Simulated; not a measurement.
# Grids, density cutoff and precision for a charged defect: V_S in Li2S (Fm-3m)

Question: how much does the real-space grids and precision change the (+2/+1) level of V_S in Li2S (Fm-3m), and what does each choice cost? Model: a cell of 48 host atoms with 1 S taken out.

Method: plane-wave PAW DFT; relaxations with PBE, then single points with PBE, on supercells at fixed charge in a uniform background.

### 1. The structure

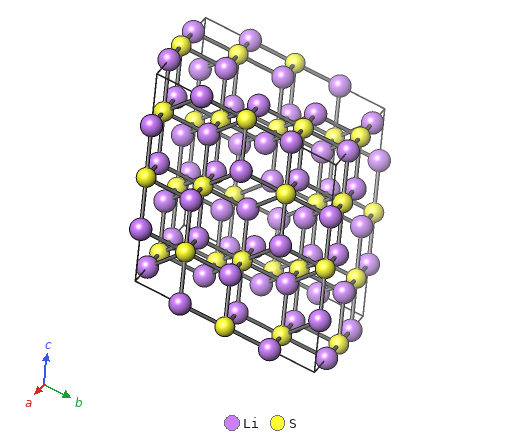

The cell as given, slightly off an axis (lithium purple, sulfur yellow). Some periodic images of atoms are drawn too.

The cell holds 47 atoms: 32 Li and 15 S. Cell: a = 9.883 Å, b = 9.883 Å, c = 9.883 Å, α = 109.5°, β = 109.5°, γ = 109.5°. It derives from Li2S (space group Fm-3m). Nearest the centre at fractional (0.500, 0.250, 0.250): Li25 at 2.47 Å, Li26 at 2.47 Å, Li31 at 2.47 Å, Li5 at 2.47 Å, Li14 at 2.47 Å, Li10 at 2.47 Å, Li11 at 2.47 Å, Li22 at 2.47 Å. The cell carries charge +2.

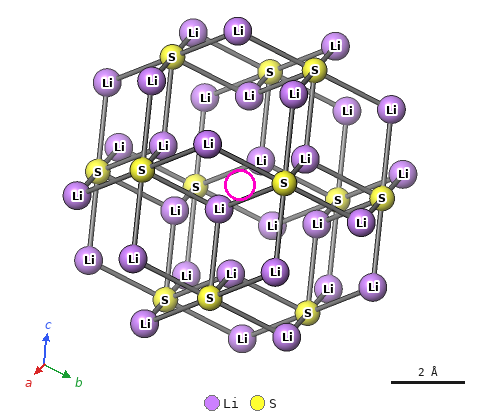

The atoms within 5 Å of the centre. A ring marks the centre wherever it is empty.

Screening for the image-charge correction: ε∞ = 3.96, ε0 = 7.46, from a response run on this crystal (DFPT, PBEsol) at that run's own cell.

The cell's shortest repeat is 9.9 Å.

### 2. Relaxing both charge states, PBE

The study needs fixed structures, so each charge is relaxed once, at the zone centre alone, from small random displacements that break the symmetry of the site.

The input, qp2.relax/input.yaml:

```yaml
crystal:
  lattice:
    - [-5.70572485, 5.70572485, 5.70572485]
    - [5.70572485, -5.70572485, 5.70572485]
    - [5.70572485, 5.70572485, -5.70572485]
  atoms:
    - { symbol: Li, position: [0.0, 0.0, 0.25] }
    - { symbol: Li, position: [0.0, 0.25, 0.0] }
    - { symbol: Li, position: [0.0, 0.5, 0.75] }
    - { symbol: Li, position: [0.0, 0.75, 0.5] }
    - { symbol: Li, position: [0.25, 0.0, 0.0] }
    - { symbol: Li, position: [0.25, 0.25, 0.75] }
    - { symbol: Li, position: [0.25, 0.5, 0.5] }
    - { symbol: Li, position: [0.25, 0.75, 0.25] }
    - { symbol: Li, position: [0.5, 0.0, 0.75] }
    - { symbol: Li, position: [0.5, 0.25, 0.5] }
    - { symbol: Li, position: [0.5, 0.5, 0.25] }
    - { symbol: Li, position: [0.5, 0.75, 0.0] }
    - { symbol: Li, position: [0.75, 0.0, 0.5] }
    - { symbol: Li, position: [0.75, 0.25, 0.25] }
    - { symbol: Li, position: [0.75, 0.5, 0.0] }
    - { symbol: Li, position: [0.75, 0.75, 0.75] }
    - { symbol: Li, position: [0.0, 0.0, 0.75] }
    - { symbol: Li, position: [0.0, 0.25, 0.5] }
    - { symbol: Li, position: [0.0, 0.5, 0.25] }
    - { symbol: Li, position: [0.0, 0.75, 0.0] }
    - { symbol: Li, position: [0.25, 0.0, 0.5] }
    - { symbol: Li, position: [0.25, 0.25, 0.25] }
    - { symbol: Li, position: [0.25, 0.5, 0.0] }
    - { symbol: Li, position: [0.25, 0.75, 0.75] }
    - { symbol: Li, position: [0.5, 0.0, 0.25] }
    - { symbol: Li, position: [0.5, 0.25, 0.0] }
    - { symbol: Li, position: [0.5, 0.5, 0.75] }
    - { symbol: Li, position: [0.5, 0.75, 0.5] }
    - { symbol: Li, position: [0.75, 0.0, 0.0] }
    - { symbol: Li, position: [0.75, 0.25, 0.75] }
    - { symbol: Li, position: [0.75, 0.5, 0.5] }
    - { symbol: Li, position: [0.75, 0.75, 0.25] }
    - { symbol: S, position: [0.0, 0.0, 0.0] }
    - { symbol: S, position: [0.0, 0.25, 0.75] }
    - { symbol: S, position: [0.0, 0.5, 0.5] }
    - { symbol: S, position: [0.0, 0.75, 0.25] }
    - { symbol: S, position: [0.25, 0.0, 0.75] }
    - { symbol: S, position: [0.25, 0.25, 0.5] }
    - { symbol: S, position: [0.25, 0.5, 0.25] }
    - { symbol: S, position: [0.25, 0.75, 0.0] }
    - { symbol: S, position: [0.5, 0.0, 0.5] }
    - { symbol: S, position: [0.5, 0.25, 0.25] }
    - { symbol: S, position: [0.5, 0.5, 0.0] }
    - { symbol: S, position: [0.5, 0.75, 0.75] }
    - { symbol: S, position: [0.75, 0.0, 0.25] }
    - { symbol: S, position: [0.75, 0.25, 0.0] }
    - { symbol: S, position: [0.75, 0.5, 0.75] }
    - { symbol: S, position: [0.75, 0.75, 0.5] }
  supercell: [1, 1, 1]
  defects: [{ vacancy: 41 }]
total_charge: 2
basis:
  ecutwfc: 420
  xc_grid: 2
hamiltonian:
  xc: pbe
  pseudopotentials: { kind: paw, paw: { folder: soft_1 } }
kpoints:
  mp_grid: { grid: [1, 1, 1] }
scf:
  occupations: { method: fixed }
  max_iter: 60
output:
  forces: true
  charged_corrections:
    epsilon: 3.96
    static_epsilon: 7.46
    defect_position: [0.5, 0.25, 0.25]
relax:
  f_tol: 0.02
  max_steps: 60
  random_displacement: { amplitude: 0.05, seed: 4394 }
checkpoint:
  write: "../qp2.relax.run"
  compress: false
  write_wavefunctions: true
  write_every: 100000
```

Run with:

```sh
dft run input.yaml --threads 4 --pin off --max-ram 17899MiB --backend cpu --events-out ev --progress --plain --runs-dir out
```

Numbers of over 12 decimals in the logs are rounded to 6 here.

Log:

```text
[... repeated set-up lines and file paths are left out, and long positions are rounded to six places ...]
Engine: dft, x86_64-unknown-linux-gnu
Pseudopotentials: kind: paw
Pseudopotential: Li, paw, valence charge 3, recommended cutoff 420 eV (normal), soft_1/Li.paw
Pseudopotential: S, paw, valence charge 6, recommended cutoff 420 eV (normal), soft_1/S.paw
Functional definition: PBE
  parameter kappa = 0.804
  parameter beta = 0.066725
  exchange = pbe_x(kappa = kappa, mu = beta*pi^2/3)
  correlation = pbe_c(beta = beta)
Crystal: 47 atoms, lattice volume = 743.006 Å³
Basis set: ecut = 420 eV, 14579 PW (Γ), exchange–correlation on 144×144×144 points (8 copies of the dense FFT grid, shifted against one another)
Bands: 139, of which v1, the nominal top of the filled ones, is band 92 counted from 1 (91 counted from 0)
Symmetry: 1 space group operations
k-points: 1
Non-local potential: Li, projectors of the file, l = 0: 3, l = 1: 2, l = 2: 1
Non-local potential: S, projectors of the file, l = 0: 2, l = 1: 2, l = 2: 1
PAW form: soft (Blöchl's): semilocal exchange-correlation on the pseudo side does not see the compensation charge
PAW one-centre angular grid: Li, 110 points (default); XC on 96 Gauss nodes
PAW one-centre angular grid: S, 110 points (default); XC on 64 Gauss nodes
Initial density: superposition of atomic densities (chi_scale 0.1, normalization cell, long waves kept (reshape's long-wave potential 0.20 eV rms))
Initial wavefunctions: pseudopotential atomic-orbital guess
Functional: x = pbe(κ = 0.804, μ = 0.219515), c = pbe(β = 0.066725)
SCF iter   1: F=—  HF=-20148.814455 eV  |F-HF|=—  |Δ(HF+E_count)|=         —  Δρ=3.15e-2  dr2=1.04e1  ethr=3.10e-3  ⟨swp⟩=5.0  Hψ=445  notcnv=0  defer=42
preconditioner: auto → Resta (q_TF=auto, 2.162 Å⁻¹)  ε∞=3.0  [insulator: Δε(μ)=1.684 eV  Ē_g=10.447 eV  n_scr=134 (ndim 8)  ℏωp=14.9 eV  f_vac=0.000  ε∞_Penn≈3.0]
SCF iter   2: F=—  HF=-20147.076636 eV  |F-HF|=—  |Δ(HF+E_count)|=    1.74e0  Δρ=1.85e-2  dr2=3.57e0  ethr=3.10e-3  ⟨swp⟩=2.0  Hψ=154  notcnv=0  defer=40
SCF iter   3: F=—  HF=-20146.675765 eV  |F-HF|=—  |Δ(HF+E_count)|=   4.01e-1  Δρ=2.52e-3  dr2=9.56e-2  ethr=1.94e-3  ⟨swp⟩=4.0  Hψ=164  notcnv=0  defer=45
SCF iter   4: F=—  HF=-20146.720281 eV  |F-HF|=—  |Δ(HF+E_count)|=   4.45e-2  Δρ=9.25e-4  dr2=7.67e-3  ethr=5.19e-5  ⟨swp⟩=3.0  Hψ=196  notcnv=0  defer=45
SCF iter   5: F=—  HF=-20146.731985 eV  |F-HF|=—  |Δ(HF+E_count)|=   1.17e-2  Δρ=2.02e-4  dr2=7.89e-4  ethr=4.17e-6  ⟨swp⟩=3.0  Hψ=163  notcnv=0  defer=45
SCF iter   6: F=—  HF=-20146.732495 eV  |F-HF|=—  |Δ(HF+E_count)|=   5.10e-4  Δρ=6.25e-5  dr2=4.74e-5  ethr=4.29e-7  ⟨swp⟩=2.0  Hψ=148  notcnv=0  defer=45
SCF iter   7: F=-20146.732575 eV  HF=-20146.732575 eV  |F-HF|=1.96e-7  |Δ(HF+E_count)|=   8.01e-5  Δρ=2.43e-5  dr2=9.72e-6  ethr=5.43e-9  ⟨swp⟩=5.0  Hψ=431  notcnv=0
SCF 1 converged in 7 iterations: F = -20146.732575 eV  dr2 = 9.72e-6
[...]
relax step   1: F+E_penalty+E_count = -20146.73257492 eV  Δ(F+E_penalty+E_count) = +0.000e0 eV  max|allowed force component| = 9.117e-1 eV/Å  Δτ_max = 0.0000 Å  (7 SCF iters, dr2 threshold 1.00e-5 eV, accepted)
[...]
relax step   2: F+E_penalty+E_count = -20148.51572659 eV  Δ(F+E_penalty+E_count) = -1.783e0 eV  max|allowed force component| = 4.337e-1 eV/Å  Δτ_max = 0.1948 Å  (6 SCF iters, dr2 threshold 5.19e-5 eV, accepted)
[...]
relax step   4: F+E_penalty+E_count = -20149.17163931 eV  Δ(F+E_penalty+E_count) = -4.705e-2 eV  max|allowed force component| = 4.904e-3 eV/Å  Δτ_max = 0.0705 Å  (6 SCF iters, dr2 threshold 7.64e-7 eV, accepted)
[...]
relax step   5: F+E_penalty+E_count = -20149.17163946 eV  Δ(F+E_penalty+E_count) = -1.477e-7 eV  max|allowed force component| = 4.992e-3 eV/Å  Δτ_max = 0.0000 Å  (3 SCF iters, accepted)
NSCF: frozen V_eff on 1 k-points
[...]
SCF converged after 3 iterations
Free energy (F): -20149.171639 eV
Harris-Foulkes:  -20149.171639 eV  (|F-HF|=3.69e-8)
Internal energy: -20149.171639 eV  (E = F + TS)
E sigma→0 (E₀):  -20149.171639 eV
Fermi energy:    2.034692 eV
--- Per-component energies (eV) ---
  E_band       = -2873.471192
  E_kinetic    = 2129.679513
  E_local      = -6696.742354  (includes V_loc(G=0)·N_el)
  E_nonlocal   = -115.438832
  E_hartree    = 2069.873070
  E_xc         = -1630.692541
  E_vxc        = -1623.984054  (∫ρ·V_xc dr)
  E_paw        = -9899.588378  (= ΣΔE_a)
  E_vpaw       = -706.743759  (= ΣTr[D̂ρ^β])
  E_aug_tail   = 0.008270  (compensation charges beyond the density's cutoff)
  E_ewald      = -6006.270388
  E_smearing   = -0.000000  (= −TS)
  E_closure    = -0.000000  (closes the sum)
  E_deformation_potential = 23.442713  (in the stress; not in F)
  Σ components = -20149.171639   (vs F -20149.171639, Δ=0.00e0)
--- Forces (eV/Å), atoms counted from 1 ---
  atom   1  Li     0.00024544    -0.00071746     0.00051548
  atom   2  Li     0.00097207    -0.00062848    -0.00134981
  [... 2 atoms left out ...]
  atom   5  Li    -0.00395927    -0.00499242    -0.00468483
  [... 4 atoms left out ...]
  atom  10  Li     0.00425071     0.00451090    -0.00347729
  atom  11  Li     0.00254904    -0.00257755     0.00389796
  [... 2 atoms left out ...]
  atom  14  Li    -0.00486760     0.00384599     0.00417133
  [... 7 atoms left out ...]
  atom  22  Li     0.00269768    -0.00228184    -0.00270856
  [... 2 atoms left out ...]
  atom  25  Li    -0.00279925     0.00329141    -0.00301801
  atom  26  Li    -0.00144936    -0.00049558     0.00105087
  [... 4 atoms left out ...]
  atom  31  Li     0.00093932     0.00004499     0.00058154
  [... 1 atom left out ...]
  atom  33  S      0.00097901     0.00053689     0.00115763
  [... 12 atoms left out ...]
  atom  46  S      0.00020274    -0.00117455     0.00199646
  [... 1 atom left out ...]
  max |Σ_I F_I| component: 6.23e-6 eV/Å
--- Charged-cell corrections in eV (Makov–Payne, q = +2.000 e, ε = 7.460) ---
  F (periodic)     = -20149.171639  (uncorrected; the corrections below are reported, never added to it)
  E_corr1          = +1.231153  (monopole, q²α_M/2εL)
  F Makov-Payne    = -20147.940486  (F + E_corr1; no measured alignment; for a localised charge, not one spread in a band: unchecked)
  no potential alignment in this run, which stands beside a crystal: run the host's input off dft write-host-input, and read the two finished runs by dft place-levels (neither reads a slab, a wire or a sheet, whose cell leaves a vacuum)
--- Band table (eV) ---
  k-point 0: bands = ["-42.2505", "-42.2499", "-42.2495", "-42.2487", [... 131 left out ...] "10.3713", "10.3831", "10.4498", "10.4499"]
--- Relaxed structure (5 steps of the walk, 5 accepted, 0 SCFs on fresh bases) ---
  F+E_penalty+E_count = -20149.17163946 eV   max|allowed force component| = 4.992e-3 eV/Å
  atoms:
    - { symbol: Li, position: [-0.003302, -0.006181, 0.250235] }
    - { symbol: Li, position: [-0.003286, 0.249068, -0.005106] }
    [... 2 atoms left out ...]
    - { symbol: Li, position: [0.208197, -0.041679, -0.040586] }
    [... 4 atoms left out ...]
    - { symbol: Li, position: [0.498936, 0.249120, 0.541049] }
    - { symbol: Li, position: [0.498915, 0.540061, 0.250269] }
    [... 2 atoms left out ...]
    - { symbol: Li, position: [0.789726, 0.249177, 0.250266] }
    [... 7 atoms left out ...]
    - { symbol: Li, position: [0.207667, 0.249115, 0.250200] }
    [... 2 atoms left out ...]
    - { symbol: Li, position: [0.498934, -0.042117, 0.250220] }
    - { symbol: Li, position: [0.498919, 0.249135, -0.041289] }
    [... 4 atoms left out ...]
    - { symbol: Li, position: [0.790537, 0.540711, 0.541859] }
    [... 1 atom left out ...]
    - { symbol: S, position: [0.000276, -0.000239, 0.000863] }
    [... 12 atoms left out ...]
    - { symbol: S, position: [0.748306, 0.498454, 0.748983] }
    [... 1 atom left out ...]
```

Wall time 6.6 s (4 threads of Intel Xeon Platinum 8488C (Sapphire Rapids), shared host); peak memory 0.8 GiB.

Step by step:

| step | energy less that of the first step (eV) | largest force component (eV/Å) |
| --- | --- | --- |
| 1 | 0.0000 | 0.9117 |
| 2 | -1.7832 | 0.4337 |
| 3 | -2.3920 | 0.1095 |
| 4 | -2.4391 | 0.0049 |
| 5 | -2.4391 | 0.0050 |

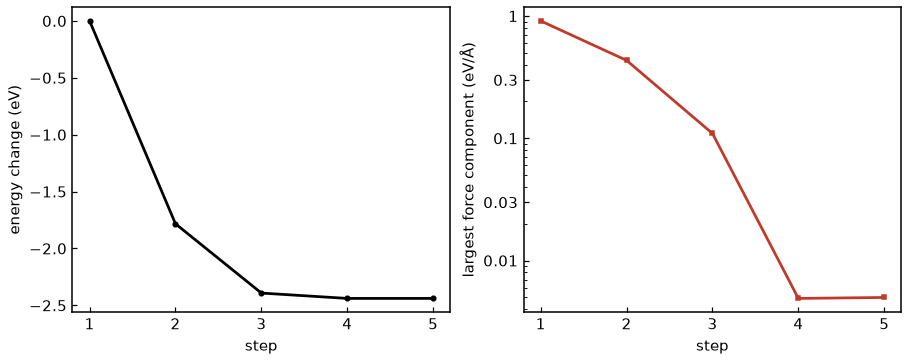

Energy and largest force along the relaxation.

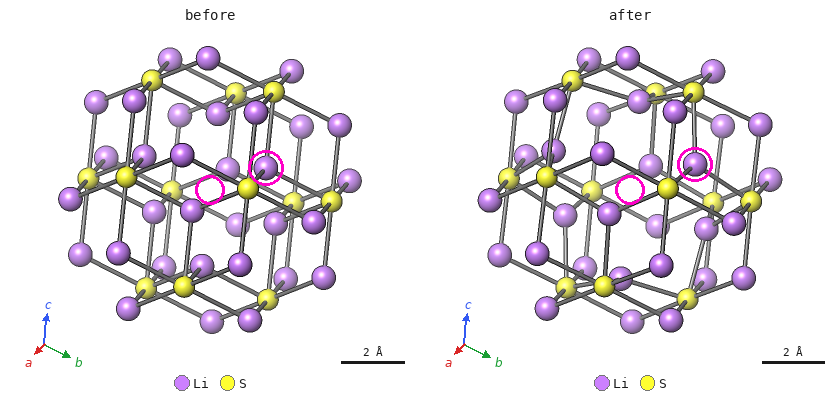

Before and after: the atoms that start within 5 Å of the centre. Li31, which moves most, is ringed if it is among them. A ring with no atom in it marks the empty centre.

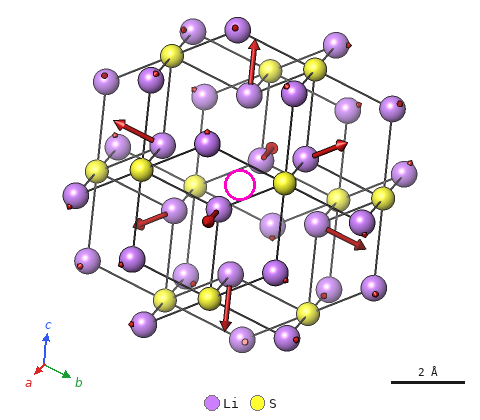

Displacements in the relaxation from the typed sites near the centre, exaggerated, the mean shift taken out; the longest in the cell stands for 0.41 Å. A ring marks the centre wherever it is empty.

The atoms that moved most (Å, from the sites as typed, ahead of the random displacement, the mean shift of all atoms taken out):

| atom | dx | dy | dz | length |
| --- | --- | --- | --- | --- |
| Li31 | 0.237 | 0.237 | 0.237 | 0.411 |
| Li26 | -0.237 | -0.237 | 0.237 | 0.410 |
| Li22 | 0.235 | -0.236 | -0.235 | 0.408 |
| Li25 | -0.235 | 0.235 | -0.235 | 0.408 |
| Li11 | 0.234 | -0.234 | 0.233 | 0.404 |
| Li10 | 0.233 | 0.233 | -0.233 | 0.403 |
| Li5 | -0.233 | -0.233 | -0.232 | 0.403 |
| Li14 | -0.232 | 0.233 | 0.233 | 0.403 |

The atoms nearest to the centre after the run:

| atom | distance (Å) |
| --- | --- |
| Li14 | 2.865 |
| Li11 | 2.869 |
| Li26 | 2.872 |
| Li31 | 2.876 |
| Li5 | 2.879 |
| Li10 | 2.883 |
| Li25 | 2.884 |
| Li22 | 2.887 |

| charge | moment set (μB) | steps | largest displacement (Å) | time |
| --- | --- | --- | --- | --- |
| +1 | 1 | 4 | 0.19 | 11 s |
| +2 | 0 | 5 | 0.41 | 6.6 s |

The relaxation ends 52 meV an atom lower than the displaced start, with a largest force component of 0.0050 eV/Å.

(Part 1 of 2 ends here.)

[Logs are printed without paths, hosts, clocks, repeated set-up lines and the standing remarks that a program may print on its own settings, such as how far it seeks lower states.]

[Hosts, paths, dates, database ids (printed as entryN), source tags and the programs' standing remarks are cut or masked in the printed files.]

[Where a table of states has a column of steps, it counts the stored structures, which are thinned; the runs took as many ionic steps or more.]

[For some hosts the program warned that the k-mesh of the response run may be too coarse for force constants and the static dielectric constant; such warnings are not shown here.]
